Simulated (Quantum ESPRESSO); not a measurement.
**FeH2O2 with and without spin polarisation**

Does FeH2O2 keep a moment from a parallel start?

Program: Quantum ESPRESSO 7.5. Level of theory: PBE with U = 2.7 eV on Fe d (ortho-atomic projectors); plane waves with GBRV 1.5 PBE potentials, no spin-orbit coupling. Results are calculated unless marked as measured.

**1. Set-up**

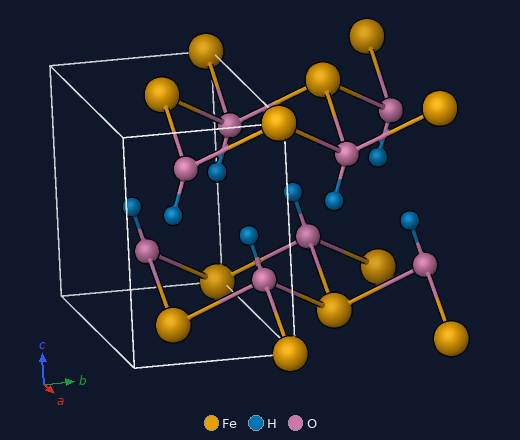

Start, viewed slightly off an axis; iron orange, hydrogen blue, oxygen pink. 1×2×1 cells are drawn. This picture shows the conventional cell, with its axes. Some periodic images of atoms are drawn too.

The cell comes from Materials Project 2023-11-01, a database of computed structures, and need not be the stable phase.

**2. Run 1 (ferro +)**

The signs are those of the starting moments on the seeded atoms, the atoms that are given a moment.

File pw.in:

```
&CONTROL
  calculation = 'scf'
  prefix = 'pwscf'
  outdir = './tmp'
  pseudo_dir = './pseudo'
  disk_io = 'nowf'
  tprnfor = .true.
  tstress = .true.
/
&SYSTEM
  ibrav = 0
  nat = 5
  ntyp = 3
  ecutwfc = 40
  ecutrho = 280
  nbnd = 25
  occupations = 'smearing'
  smearing = 'fd'
  degauss = 0.00734986
  nspin = 2
  starting_magnetization(1) = 0.25
  starting_magnetization(2) = 0
  starting_magnetization(3) = 0
/
&ELECTRONS
  conv_thr = 1d-08
  electron_maxstep = 150
  mixing_beta = 0.3
/
ATOMIC_SPECIES
Fe     55.8450 fe_pbe_v1.5.uspp.F.UPF
H       1.0080 h_pbe_v1.4.uspp.F.UPF
O      15.9990 o_pbe_v1.2.uspp.F.UPF
CELL_PARAMETERS angstrom
   2.8695880000   -1.6508600000    0.0000000000
   2.8695880000    1.6508600000    0.0000000000
  -0.4308400000    0.0000000000    4.6282260000
ATOMIC_POSITIONS crystal
Fe      0.0311580000    0.9688420000    0.0000000000
H       0.4194910000    0.1690440000    0.5730000000
H       0.8309560000    0.5805090000    0.4270000000
O       0.3472630000    0.2700530000    0.7756460000
O       0.7299470000    0.6527370000    0.2243540000
K_POINTS automatic
8 8 8 0 0 0
HUBBARD {ortho-atomic}
U Fe-3d 2.7000
```

Run with:

```console
OMP_NUM_THREADS=1 mpirun -n 2 pw.x -nk 2 -in pw.in > pw.out
```

Log:

```text
Program PWSCF v.7.5 starts

     Message from routine setup:
     using ibrav=0 with symmetry is DISCOURAGED, use correct ibrav instead

     K-points division:     npool     =       2
     Subspace diagonalization in iterative solution of the eigenvalue problem:

     G-vector sticks info
     --------------------
     sticks:   dense  smooth     PW     G-vecs:    dense   smooth      PW
     Sum         749     433    151                23439    10149    1937

     Using Slab Decomposition

     bravais-lattice index     =            0
     lattice parameter (alat)  =       6.2561  a.u.
     unit-cell volume          =     295.9177 (a.u.)^3
     number of atoms/cell      =            5
     number of atomic types    =            3
     number of electrons       =        30.00
     number of Kohn-Sham states=           25
     kinetic-energy cutoff     =      40.0000  Ry
     charge density cutoff     =     280.0000  Ry
     scf convergence threshold =      1.0E-08
     mixing beta               =       0.3000
     number of iterations used =            8  plain     mixing
     Exchange-correlation= SLA  PW   PBE  PBE
                           (   1   4   3   4   0   0   0)
     Hubbard projectors: ortho-atomic
     Hubbard parameters of DFT+U (Dudarev formulation) in eV:
     U(Fe-3d) =  2.7000

     Internal variables: lda_plus_u =T, lda_plus_u_kind = 0

     Internal variables: orbital_resolved =F, hub_pot_fix =F, apply_U = F

     celldm(1)=   6.256071  celldm(2)=   0.000000  celldm(3)=   0.000000
     celldm(4)=   0.000000  celldm(5)=   0.000000  celldm(6)=   0.000000

     crystal axes: (cart. coord. in units of alat)
               a(1) = (   0.866796  -0.498663   0.000000 )
               a(2) = (   0.866796   0.498663   0.000000 )
               a(3) = (  -0.130141   0.000000   1.398015 )

     reciprocal axes: (cart. coord. in units 2 pi/alat)
               b(1) = (  0.576837 -1.002680  0.053698 )
               b(2) = (  0.576837  1.002680  0.053698 )
               b(3) = ( -0.000000  0.000000  0.715300 )

     PseudoPot. # 1 for Fe read from file:
     fe_pbe_v1.5.uspp.F.UPF
     Pseudo is Ultrasoft + core correction, Zval = 16.0
     Generated by new atomic code, or converted to UPF format
     Using radial grid of  861 points,  6 beta functions with:
                l(1) =   0
                l(2) =   0
                l(3) =   1
                l(4) =   1
                l(5) =   2
                l(6) =   2
     Q(r) pseudized with  8 coefficients,  rinner =    1.000   1.000   1.000
                                                       1.000   1.000

     PseudoPot. # 2 for H  read from file:
     h_pbe_v1.4.uspp.F.UPF
     Pseudo is Ultrasoft, Zval =  1.0
     Generated by new atomic code, or converted to UPF format
     Using radial grid of  615 points,  2 beta functions with:
                l(1) =   0
                l(2) =   0
     Q(r) pseudized with  8 coefficients,  rinner =    0.700

     PseudoPot. # 3 for O  read from file:
     o_pbe_v1.2.uspp.F.UPF
     Pseudo is Ultrasoft + core correction, Zval =  6.0
     Generated by new atomic code, or converted to UPF format
     Using radial grid of  737 points,  5 beta functions with:
                l(1) =   0
                l(2) =   0
                l(3) =   1
                l(4) =   1
                l(5) =   2
     Q(r) pseudized with  8 coefficients,  rinner =    0.900   0.900   0.900
                                                       0.900   0.900

     atomic species   valence    mass     pseudopotential
     Fe               16.00    55.84500     Fe( 1.00)
     H                 1.00     1.00800     H ( 1.00)
     O                 6.00    15.99900     O ( 1.00)

     Starting magnetic structure
     atomic species   magnetization
     Fe              0.250
     H               0.000
     O               0.000

      2 Sym. Ops. (no inversion) found

   Cartesian axes

     site n.     atom                  positions (alat units)
         1        Fe     tau(   1) = (   0.8667957   0.4675887   0.0000000  )
         2        H      tau(   2) = (   0.4355690  -0.1248887   0.8010625  )
         3        H      tau(   3) = (   1.1678818  -0.1248887   0.5969523  )
         4        O      tau(   4) = (   0.4341437  -0.0385018   1.0843646  )
         5        O      tau(   5) = (   1.1693070  -0.0385018   0.3136502  )

     number of k points=   150  Fermi-Dirac smearing, width (Ry)=  0.0073

     Number of k-points >= 100: set verbosity='high' to print them.

     Dense  grid:    23439 G-vectors     FFT dimensions: (  36,  36,  48)

     Smooth grid:    10149 G-vectors     FFT dimensions: (  25,  25,  36)

     Check: negative core charge=   -0.000029
     Generating pointlists ...
     new r_m :   0.2663 (alat units)  1.6662 (a.u.) for type    1
     new r_m :   0.1222 (alat units)  0.7643 (a.u.) for type    2
     new r_m :   0.1222 (alat units)  0.7643 (a.u.) for type    3

     Initial potential from superposition of free atoms

     starting charge      29.0000, renormalised to      30.0000

     STARTING HUBBARD OCCUPATIONS:

     =================== HUBBARD OCCUPATIONS ===================
     ------------------------ ATOM    1 ------------------------
     Tr[ns(  1)] (up, down, total) =   5.00000  0.00000  5.00000
     Atomic magnetic moment for atom   1 =   5.00000
     [... lines left out ...]
     Number of occupied Hubbard levels =    5.0000

     Atomic wfc used for Hubbard projectors are orthogonalized

     Starting wfcs are   23 randomized atomic wfcs +    2 random wfcs

     Self-consistent Calculation

     iteration #  1     ecut=    40.00 Ry     beta= 0.30
     Davidson diagonalization with overlap
     ethr =  1.00E-02,  avg # of iterations =  4.7

     =================== HUBBARD OCCUPATIONS ===================
     ------------------------ ATOM    1 ------------------------
     Tr[ns(  1)] (up, down, total) =   4.94294  0.94183  5.88477
     Atomic magnetic moment for atom   1 =   4.00111
     [... lines left out ...]
     Number of occupied Hubbard levels =    5.8848

     total energy              =    -317.14285132 Ry
     estimated scf accuracy    <       0.35025734 Ry

     total magnetization       =     4.16 Bohr mag/cell
     absolute magnetization    =     4.16 Bohr mag/cell

     iteration #  2     ecut=    40.00 Ry     beta= 0.30
     Davidson diagonalization with overlap
     ethr =  1.17E-03,  avg # of iterations =  2.0

     total energy              =    -317.21059650 Ry
     estimated scf accuracy    <       0.06915442 Ry

     total magnetization       =     4.00 Bohr mag/cell
     absolute magnetization    =     4.00 Bohr mag/cell

     iteration #  3     ecut=    40.00 Ry     beta= 0.30
     Davidson diagonalization with overlap
     ethr =  2.31E-04,  avg # of iterations =  1.4

     total energy              =    -317.22155693 Ry
     estimated scf accuracy    <       0.03061221 Ry

     total magnetization       =     4.01 Bohr mag/cell
     absolute magnetization    =     4.01 Bohr mag/cell

     [... further iterations left out ...]

     iteration # 19     ecut=    40.00 Ry     beta= 0.30
     Davidson diagonalization with overlap
     ethr =  1.45E-08,  avg # of iterations =  1.0

     total energy              =    -317.21784305 Ry
     estimated scf accuracy    <       0.00000055 Ry

     total magnetization       =     4.01 Bohr mag/cell
     absolute magnetization    =     4.02 Bohr mag/cell

     iteration # 20     ecut=    40.00 Ry     beta= 0.30
     Davidson diagonalization with overlap
     ethr =  1.83E-09,  avg # of iterations =  1.0

     total energy              =    -317.21784316 Ry
     estimated scf accuracy    <       0.00000020 Ry

     total magnetization       =     4.01 Bohr mag/cell
     absolute magnetization    =     4.02 Bohr mag/cell

     iteration # 21     ecut=    40.00 Ry     beta= 0.30
     Davidson diagonalization with overlap
     ethr =  6.79E-10,  avg # of iterations =  1.0

     total energy              =    -317.21784323 Ry
     estimated scf accuracy    <       0.00000001 Ry

     total magnetization       =     4.01 Bohr mag/cell
     absolute magnetization    =     4.02 Bohr mag/cell

     iteration # 22     ecut=    40.00 Ry     beta= 0.30
     Davidson diagonalization with overlap
     ethr =  3.69E-11,  avg # of iterations =  1.7

     Magnetic moment per site  (integrated on atomic sphere of radius R)
     atom   1 (R=0.266)  charge= 13.4579  magn=  3.5215
     atom   2 (R=0.122)  charge=  0.3995  magn=  0.0019
     atom   3 (R=0.122)  charge=  0.3995  magn=  0.0019
     atom   4 (R=0.122)  charge=  1.9858  magn=  0.0503
     atom   5 (R=0.122)  charge=  1.9858  magn=  0.0503

     End of self-consistent calculation

     =================== HUBBARD OCCUPATIONS ===================
     ------------------------ ATOM    1 ------------------------
     Tr[ns(  1)] (up, down, total) =   4.95931  1.18077  6.14008
     Atomic magnetic moment for atom   1 =   3.77853
     [... lines left out ...]
     Number of occupied Hubbard levels =    6.1401

     Number of k-points >= 100: set verbosity='high' to print the bands.

     the Fermi energy is     8.2375 ev

!    total energy              =    -317.21784326 Ry
     estimated scf accuracy    <          5.5E-09 Ry
     smearing contrib. (-TS)   =      -0.00747811 Ry
     internal energy E=F+TS    =    -317.21036515 Ry

     The total energy is F=E-TS. E is the sum of the following terms:
     one-electron contribution =    -224.56835696 Ry
     hartree contribution      =     123.95756723 Ry
     xc contribution           =     -45.34473384 Ry
     ewald contribution        =    -171.34155217 Ry
     Hubbard energy            =       0.08671059 Ry

     total magnetization       =     4.01 Bohr mag/cell
     absolute magnetization    =     4.02 Bohr mag/cell

     convergence has been achieved in  22 iterations

     Forces acting on atoms (cartesian axes, Ry/au):

     atom    1 type  1   force =     0.00000000   -0.00599256   -0.00000000
     atom    2 type  2   force =     0.00234702    0.00207730   -0.00858778
     atom    3 type  2   force =    -0.00234702    0.00207730    0.00858778
     atom    4 type  3   force =     0.00221092    0.00091898    0.00179270
     atom    5 type  3   force =    -0.00221092    0.00091898   -0.00179270

     Total force =     0.014864     Total SCF correction =     0.000042

     Computing stress (Cartesian axis) and pressure

          total   stress  (Ry/bohr**3)                   (kbar)     P=       -4.14
  -0.00017832   0.00000000  -0.00002678          -26.23        0.00       -3.94
   0.00000000  -0.00015663  -0.00000000            0.00      -23.04       -0.00
  -0.00002678   0.00000000   0.00025047           -3.94        0.00       36.85

=------------------------------------------------------------------------------=
   JOB DONE.
=------------------------------------------------------------------------------=
```

Run time: 64 s. Hardware: 2 MPI ranks of Intel Xeon 6975P-C (Granite Rapids), shared host; peak memory 0.4 GiB; 2.1 min of CPU time.

Spin moment in the atom's sphere by atom:

```
atom  spin moment in the atom's sphere (μB)
 Fe1                                   3.52
  H2                                   0.00
  H3                                   0.00
  O4                                   0.05
  O5                                   0.05
```

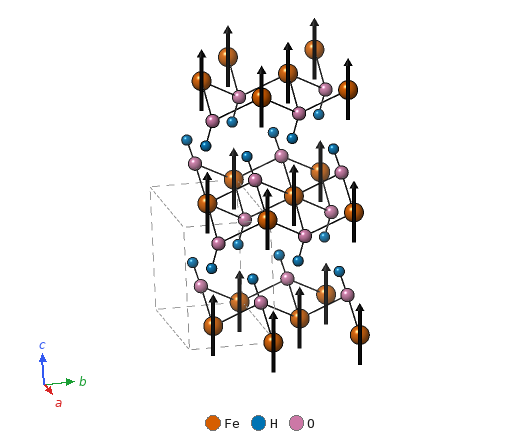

Spin moment in the atom's sphere as arrows, the longest 3.52 μB. Up and down stand for the sign. Arrows give size and sign along the axis of quantisation, drawn up and down the page. 1×2×2 conventional cells are drawn. Some periodic images of atoms are drawn too.

This step gave:

```
smearing term TS       : 0.1017 eV
pressure               : -0.4142 GPa
magnetization          : 4.005 μB
absolute magnetization : 4.019 μB
final state            : ferromagnetic
```

(Part 1 of 2 ends here.)

[Logs and program files are shortened in this print: banners, set-up blocks, solver, clock and traceback lines can be left out without a mark of their own.]

[Logs are printed without paths, hosts, clocks, repeated set-up lines and the standing remarks that a program may print on its own settings, such as how far it seeks lower states.]

[Hosts, paths, dates, database ids (printed as entryN), source tags and the programs' standing remarks are cut or masked in the printed files.]

[Where a cell is said to come from a database of computed structures, the database is the Materials Project.]
